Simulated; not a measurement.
# AsF₃GaH₃: single points with varied inputs, part 2 of 2

Gaussian basis; the settings change from run to run. The steps go on from the part before.

## Step 7: B3LYP5/ANO-RCC-VTZP

This run has high accuracy.

The input, in.yaml:

```yaml
crystal:
  periodic: [false, false, false]
  atoms:
    - {symbol: F, position_ang: [-0.086591, -1.747487, 1.722947]}
    - {symbol: Ga, position_ang: [0.746680, -1.216795, 0.275635]}
    - {symbol: F, position_ang: [2.353606, -0.547723, 0.478321]}
    - {symbol: F, position_ang: [0.430371, -2.106013, -1.200948]}
    - {symbol: As, position_ang: [-0.568209, 0.945773, -0.228250]}
    - {symbol: H, position_ang: [-1.672392, 1.340484, 0.710006]}
    - {symbol: H, position_ang: [-1.304068, 1.035336, -1.534291]}
    - {symbol: H, position_ang: [0.192804, 2.239425, -0.279220]}
basis:
  gaussian: {orbitals: ANO-RCC-VTZP}
hamiltonian: {xc: {name: B3LYP5}}
accuracy: high
```

On the command line:

```bash
$ dft run in.yaml --threads 4 --pin off --events-out ev --progress --plain --max-ram 10444MiB
```

Standard output:

```text
Functional definition: B3LYP5
  name "B3LYP5"
  cite "Stephens, Devlin, Chabalowski & Frisch, J. Phys. Chem. 98, 11623 (1994) doi:10.1021/j100096a001"
  cite "Becke, Phys. Rev. A 38, 3098 (1988) doi:10.1103/PhysRevA.38.3098"
  cite "Lee, Yang & Parr, Phys. Rev. B 37, 785 (1988) doi:10.1103/PhysRevB.37.785"
  cite "Vosko, Wilk & Nusair, Can. J. Phys. 58, 1200 (1980) doi:10.1139/p80-159"
  parameter a0 = 0.2
  parameter ax = 0.72
  parameter ac = 0.81
  exchange = (1 - a0 - ax)*slater_x + ax*b88_x + a0*exact_x
  correlation = (1 - ac)*vwn5_c + ac*lyp_c
4137 factors; integrals over basis functions are off by at most 4.5e-9 eV
mean field evaluation 1: about -122614.9538 eV, gradient 7.1e1 eV
mean field evaluation 2: about -122591.5402 eV, gradient 1.5e2 eV
mean field evaluation 4: about -122621.9439 eV, gradient 3.2e0 eV
mean field evaluation 8: about -122622.0332 eV, gradient 1.8e-1 eV
mean field evaluation 16: about -122622.0333 eV, gradient 2.2e-5 eV
mean field -122622.03330136 eV, -4506.2766076254 hartree, gradient 2.6e-8 eV, S^2 0.000000; 0 other end points of the search recorded, 0 dependent functions left out
reference -122622.03335162 eV, -4506.2766094727 hartree; 47, 47 occupied and 171, 171 virtual orbitals, 4137 factors
Total energy: -122622.03335162 eV, -4506.2766094727 hartree
Relativity: scalar
```

It took 1.7 min on 4 threads of Arm Neoverse V1, shared host; peak memory 1.8 GiB.

## Step 8: B2PLYP/pcseg-2

This run has charge -1, multiplicity 2, coordinates scaled by 0.96.

The input, in.yaml:

```yaml
crystal:
  periodic: [false, false, false]
  atoms:
    - {symbol: F, position_ang: [-0.083127, -1.677588, 1.654029]}
    - {symbol: Ga, position_ang: [0.716812, -1.168123, 0.264610]}
    - {symbol: F, position_ang: [2.259461, -0.525814, 0.459188]}
    - {symbol: F, position_ang: [0.413156, -2.021773, -1.152910]}
    - {symbol: As, position_ang: [-0.545480, 0.907942, -0.219120]}
    - {symbol: H, position_ang: [-1.605497, 1.286864, 0.681606]}
    - {symbol: H, position_ang: [-1.251905, 0.993922, -1.472920]}
    - {symbol: H, position_ang: [0.185092, 2.149848, -0.268051]}
basis:
  gaussian: {orbitals: pcseg-2}
total_charge: -1
magnetization: {spin_polarized: true, initial_magnetization: 1}
hamiltonian: {xc: {name: B2PLYP}}
```

The command is unchanged.

Standard output:

```text
Functional definition: B2PLYP
  name "B2PLYP"
  cite "Grimme, J. Chem. Phys. 124, 034108 (2006) doi:10.1063/1.2148954"
  cite "Becke, Phys. Rev. A 38, 3098 (1988) doi:10.1103/PhysRevA.38.3098"
  cite "Lee, Yang & Parr, Phys. Rev. B 37, 785 (1988) doi:10.1103/PhysRevB.37.785"
  parameter a = 0.53
  parameter c = 0.27
  exchange = (1 - a)*b88_x + a*exact_x
  correlation = (1 - c)*lyp_c + c*(mp2_os + mp2_ss)
1363 factors; integrals over basis functions are off by at most 8.4e-4 eV
mean field evaluation 1: about -121388.9021 eV, gradient 2.2e1 eV
mean field evaluation 2: about -121389.0202 eV, gradient 2.2e1 eV
mean field evaluation 4: about -121390.6661 eV, gradient 1.4e0 eV
mean field evaluation 8: about -121390.7005 eV, gradient 1.5e-1 eV
mean field evaluation 16: about -121390.7017 eV, gradient 6.0e-3 eV
mean field evaluation 32: about -121390.7017 eV, gradient 2.5e-5 eV
mean field evaluation 64: about -121390.7001 eV, gradient 7.1e-2 eV
mean field -121390.70170904 eV, -4461.0260062342 hartree, gradient 5.4e-6 eV, S^2 0.751478; 4 other end points of the search recorded, 0 dependent functions left out
21 core orbitals not correlated: weight in the atoms' cores, before any rotation towards them, 1.000 or more for the frozen orbitals, at most 0.000 for the correlated occupied ones
reference -121390.70189040 eV, -4461.0260128992 hartree; 27, 26 occupied and 170, 171 virtual orbitals, 1363 factors
second order -37.67251957 eV of doubles, -0.00000000 eV of singles
Total energy: -121400.87347068 eV, -4461.3998115801 hartree
```

It took 36 s on 4 threads of Arm Neoverse V1, shared host; peak memory 1 GiB.

⟨S²⟩ 0.751.

## Step 9: RPBE/aug-pcseg-2

The input, in.yaml:

```yaml
crystal:
  periodic: [false, false, false]
  atoms:
    - {symbol: F, position_ang: [-0.086591, -1.747487, 1.722947]}
    - {symbol: Ga, position_ang: [0.746680, -1.216795, 0.275635]}
    - {symbol: F, position_ang: [2.353606, -0.547723, 0.478321]}
    - {symbol: F, position_ang: [0.430371, -2.106013, -1.200948]}
    - {symbol: As, position_ang: [-0.568209, 0.945773, -0.228250]}
    - {symbol: H, position_ang: [-1.672392, 1.340484, 0.710006]}
    - {symbol: H, position_ang: [-1.304068, 1.035336, -1.534291]}
    - {symbol: H, position_ang: [0.192804, 2.239425, -0.279220]}
basis:
  gaussian: {orbitals: aug-pcseg-2}
hamiltonian: {xc: {name: RPBE}}
output: {forces: true}
```

Launched as before.

Standard output:

```text
Functional definition: RPBE
  name "RPBE"
  cite "Hammer, Hansen & Nørskov, Phys. Rev. B 59, 7413 (1999) doi:10.1103/PhysRevB.59.7413"
  cite "Perdew, Burke & Ernzerhof, Phys. Rev. Lett. 77, 3865 (1996) doi:10.1103/PhysRevLett.77.3865"
  parameter kappa = 0.804
  parameter beta = 0.06672455060314922
  exchange = rpbe_x(kappa = kappa, mu = beta*pi^2/3)
  correlation = pbe_c(beta = beta)
1656 factors; their error is unknown
mean field evaluation 1: about -121413.6639 eV, gradient 7.8e1 eV
mean field evaluation 2: about -121355.5485 eV, gradient 2.1e2 eV
mean field evaluation 4: about -121421.9703 eV, gradient 7.5e0 eV
mean field evaluation 8: about -121422.0451 eV, gradient 1.6e-1 eV
mean field evaluation 16: about -121422.0022 eV, gradient 3.9e-3 eV
mean field -121422.00218574 eV, -4462.1762775370 hartree, gradient 3.6e-5 eV, S^2 0.000000; 0 other end points of the search recorded, 0 dependent functions left out
the calculation of the forces begins
reference -121422.00225435 eV, -4462.1762800583 hartree; 47, 47 occupied and 278, 278 virtual orbitals, 1656 factors
Total energy: -121422.00225435 eV, -4462.1762800583 hartree
Atom 0 at    -0.086591    -1.747487     1.722947 Å, force    -0.405272    -0.279744     0.723016 eV/Å
Atom 1 at     0.746680    -1.216795     0.275635 Å, force    -0.063825     0.103787    -0.022425 eV/Å
Atom 2 at     2.353606    -0.547723     0.478321 Å, force     0.809800     0.316059     0.104254 eV/Å
Atom 3 at     0.430371    -2.106013    -1.200948 Å, force    -0.146334    -0.459454    -0.730888 eV/Å
Atom 4 at    -0.568209     0.945773    -0.228250 Å, force     0.071118    -0.117789     0.028470 eV/Å
Atom 5 at    -1.672392     1.340484     0.710006 Å, force    -0.219208     0.110481     0.156086 eV/Å
Atom 6 at    -1.304068     1.035336    -1.534291 Å, force    -0.155244     0.057314    -0.239639 eV/Å
Atom 7 at     0.192804     2.239425    -0.279220 Å, force     0.108966     0.269346    -0.018874 eV/Å
Dipole moment:    -0.630913     1.037358    -0.241482 e Å
```

Run time: 6.5 s. Hardware: 4 threads of Arm Neoverse V1, shared host; peak memory 0.62 GiB.

Largest force 0.876 eV/Å, dipole 5.95 D.

## Step 10: HSE06/def2-mTZVPP

Set apart from the defaults: charge -1, multiplicity 2, atoms shaken by 0.08 Å.

The input, in.yaml:

```yaml
crystal:
  periodic: [false, false, false]
  atoms:
    - {symbol: F, position_ang: [-0.080809, -1.725546, 1.828123]}
    - {symbol: Ga, position_ang: [0.815643, -1.332409, 0.364462]}
    - {symbol: F, position_ang: [2.409006, -0.464458, 0.580147]}
    - {symbol: F, position_ang: [0.430564, -2.117098, -1.127717]}
    - {symbol: As, position_ang: [-0.506402, 0.774136, -0.291950]}
    - {symbol: H, position_ang: [-1.670911, 1.341258, 0.634005]}
    - {symbol: H, position_ang: [-1.188371, 1.020204, -1.588167]}
    - {symbol: H, position_ang: [0.158742, 2.256680, -0.418048]}
basis:
  gaussian: {orbitals: def2-mTZVPP}
total_charge: -1
magnetization: {spin_polarized: true, initial_magnetization: 1}
hamiltonian: {xc: {name: HSE06}}
output: {forces: true}
```

Same command.

Standard output:

```text
Functional definition: HSE06
  name "HSE06"
  cite "Heyd, Scuseria & Ernzerhof, J. Chem. Phys. 118, 8207 (2003) doi:10.1063/1.1564060"
  cite "Krukau, Vydrov, Izmaylov & Scuseria, J. Chem. Phys. 125, 224106 (2006) doi:10.1063/1.2404663"
  cite "Heyd & Scuseria, J. Chem. Phys. 120, 7274 (2004) doi:10.1063/1.1668634"
  cite "Ernzerhof & Perdew, J. Chem. Phys. 109, 3313 (1998) doi:10.1063/1.476928"
  cite "Perdew, Burke & Ernzerhof, Phys. Rev. Lett. 77, 3865 (1996) doi:10.1103/PhysRevLett.77.3865"
  parent pbe
  parameter a = 0.25
  parameter omega = 0.11/bohr
  # The whole range is PBE's own exchange, as in plane waves. The composition of these papers is wPBEh.
  exchange = pbe_x - a*pbe_x_sr(omega) + a*exact_x_sr(omega)
  correlation = pbe_c
1477 factors; integrals over basis functions are off by at most 1.3e-3 eV
95 factors; integrals over basis functions are off by at most 4.5e-7 eV
mean field evaluation 1: about -121400.7193 eV, gradient 2.4e1 eV
mean field evaluation 2: about -121395.0697 eV, gradient 4.8e1 eV
mean field evaluation 4: about -121401.6761 eV, gradient 9.0e0 eV
mean field evaluation 8: about -121402.3461 eV, gradient 1.0e0 eV
mean field evaluation 16: about -121402.3905 eV, gradient 3.9e-2 eV
mean field evaluation 32: about -121402.3905 eV, gradient 4.8e-5 eV
mean field evaluation 64: about -121402.3774 eV, gradient 7.9e-1 eV
mean field -121402.39050074 eV, -4461.4555614065 hartree, gradient 2.1e-5 eV, S^2 0.753861; 6 other end points of the search recorded, 0 dependent functions left out
the calculation of the forces begins
reference -121402.39054251 eV, -4461.4555629415 hartree; 48, 47 occupied and 111, 112 virtual orbitals, 1477 factors
Total energy: -121402.39054251 eV, -4461.4555629415 hartree
Atom 0 at    -0.080809    -1.725546     1.828123 Å, force    -0.782003    -0.323868     1.721422 eV/Å
Atom 1 at     0.815643    -1.332409     0.364462 Å, force     0.922078     0.287532     0.956977 eV/Å
Atom 2 at     2.409006    -0.464458     0.580147 Å, force     0.104669     0.160655    -0.059165 eV/Å
Atom 3 at     0.430564    -2.117098    -1.127717 Å, force    -0.280246    -1.211657    -2.478484 eV/Å
Atom 4 at    -0.506402     0.774136    -0.291950 Å, force    -0.342580     1.447425     0.948639 eV/Å
Atom 5 at    -1.670911     1.341258     0.634005 Å, force     0.912340    -0.596587    -0.695683 eV/Å
Atom 6 at    -1.188371     1.020204    -1.588167 Å, force    -0.385797    -0.347355    -0.434367 eV/Å
Atom 7 at     0.158742     2.256680    -0.418048 Å, force    -0.148461     0.583855     0.040662 eV/Å
Dipole moment:    -0.488469     0.648302    -0.291946 e Å
```

Run time: 20 s. Hardware: 4 threads of Arm Neoverse V1, shared host; peak memory 0.81 GiB.

Largest force 2.773 eV/Å, ⟨S²⟩ 0.754.

## Step 11: All runs side by side

| level | charge | multiplicity | geometry | functions | energy (eV) | time |
| --- | --- | --- | --- | --- | --- | --- |
| B97/def2-mTZVPP | 0 | 3 | relaxed | 159 | -121410.790 | 2.7 min |
| RPA/def2-SVP | 0 | 3 | relaxed | 121 | -121293.459 | 19 s |
| B3LYP5/cc-pVTZ | 0 | 1 | relaxed | 218 | -121420.284 | 4.8 s |
| RPBE/x2c-TZVPPall | 0 | 1 | relaxed | 231 | -122624.172 | 15 s |
| revPBE/pcseg-2 | 0 | 3 | relaxed | 218 | -121410.732 | 68 s |
| B3LYP5/ANO-RCC-VTZP | 0 | 1 | relaxed | 218 | -122622.033 | 1.7 min |
| B2PLYP/pcseg-2 | -1 | 2 | scaled | 218 | -121400.873 | 36 s |
| RPBE/aug-pcseg-2 | 0 | 1 | relaxed | 325 | -121422.002 | 6.5 s |
| HSE06/def2-mTZVPP | -1 | 2 | shaken | 159 | -121402.391 | 20 s |

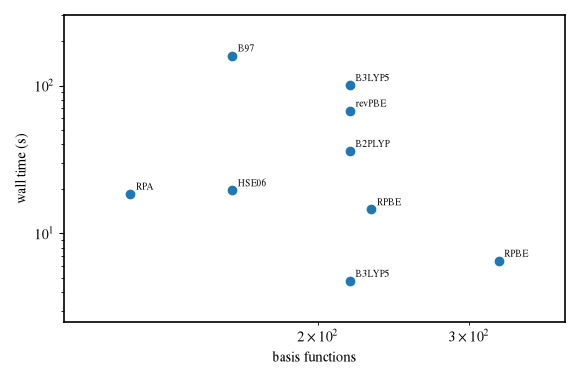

Wall time against the number of basis functions (shared host).

## Step 12: Results

What follows sums up all 2 parts.

```
                                         quantity                     value
                                             runs                         9
                                         quickest     B3LYP5/cc-pVTZ, 4.8 s
                                          slowest  B97/def2-mTZVPP, 2.7 min
spread of total energies, same state and geometry                 1203.9 eV
                  dipole, same state and geometry            5.75 to 6.08 D
```

In words: B97/def2-mTZVPP took 34 times as long as B3LYP5/cc-pVTZ. The jobs differ in tasks and options as well as level. Total energies at one charge and spin differ by 1204 eV between levels, so only differences within one level mean anything. Some of these runs are scalar-relativistic and others not, which shifts the totals of all-electron atoms past neon by eV; core potentials, where a basis has them, take the core out of the total altogether. At the PBE0-D4/def2-TZVP geometry and in the same state, runs without warnings or point charges leave forces up to 0.88 eV/Å (RPBE/aug-pcseg-2). At that geometry and state the dipole changes by 6 % between the lowest and highest value.
